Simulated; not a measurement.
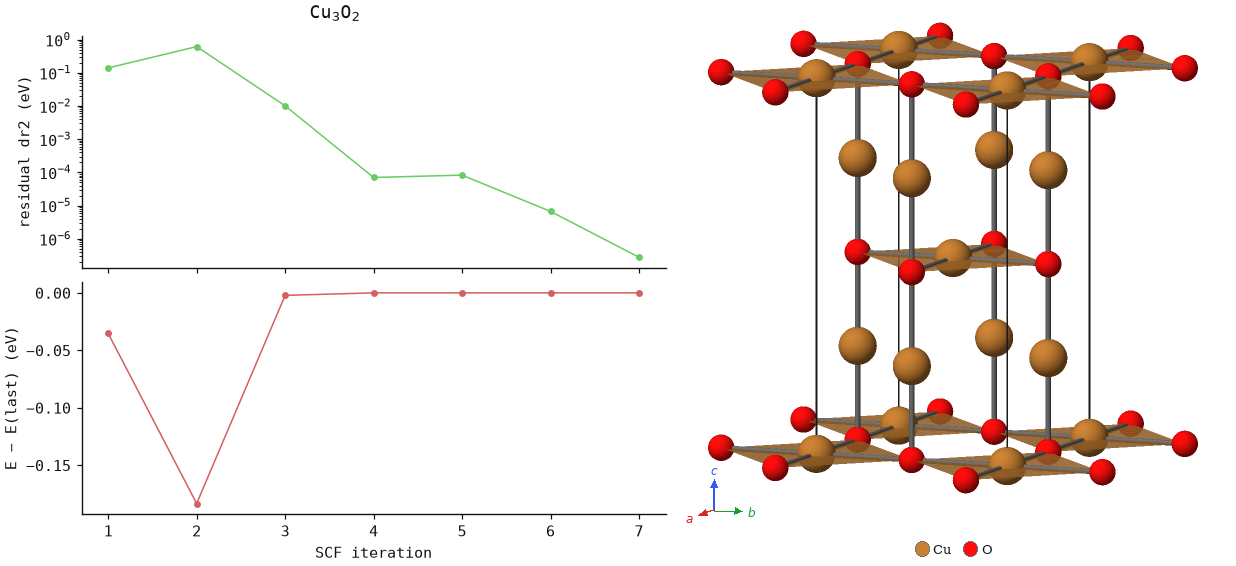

Beside the plot: the structure in its conventional cell.

The plot shows the SCF iterations of a calculation: density residual dr2, Harris–Foulkes energy less its last value. The starting density is a sum of atomic densities corrected by a trained network.

Program: an electronic-structure code.

```
crystal:
  lattice:
    - [-1.9846860491, 1.9846860491, 3.63045149]
    - [1.9846860491, -1.9846860491, 3.63045149]
    - [1.9846860491, 1.9846860491, -3.63045149]
  atoms:
    - { symbol: Cu, position: [0.25, 0.75, 0.5] }
    - { symbol: Cu, position: [0.75, 0.25, 0.5] }
    - { symbol: Cu, position: [0.0, 0.0, 0.0] }
    - { symbol: O, position: [0.0, 0.5, 0.5] }
    - { symbol: O, position: [0.5, 0.0, 0.5] }
basis:
  ecutwfc: 420
kpoints:
  mp_grid: { grid: [18, 18, 18] }
hamiltonian:
  xc: pbesol
scf:
  occupations: { method: gaussian, width: 0.15 }
output:
  forces: true
  stress: true
  eigenvalues: true
```

Run as:
```bash
dft run input.yaml --threads 1 --pin off --max-ram 2560MiB --backend cpu --events-out ev --progress --plain --runs-dir out
```

Was self-consistency reached?

It was still iterating, at step 7, when the time limit ended it. The residual is still falling at the last step (down to 2.8 × 10⁻⁷).

Read the residual at the first and at the last step drawn.

It starts near 0.1 and ends near 3 × 10⁻⁷ eV.

The PBEsol single point behind this (5 atoms in its input) was stopped at its time limit after 77 s of wall time on one thread of Intel Xeon at 2.5 GHz (Skylake/Cascade Lake), with a peak memory of 0.94 GiB. The host was shared, and the program was a development build.
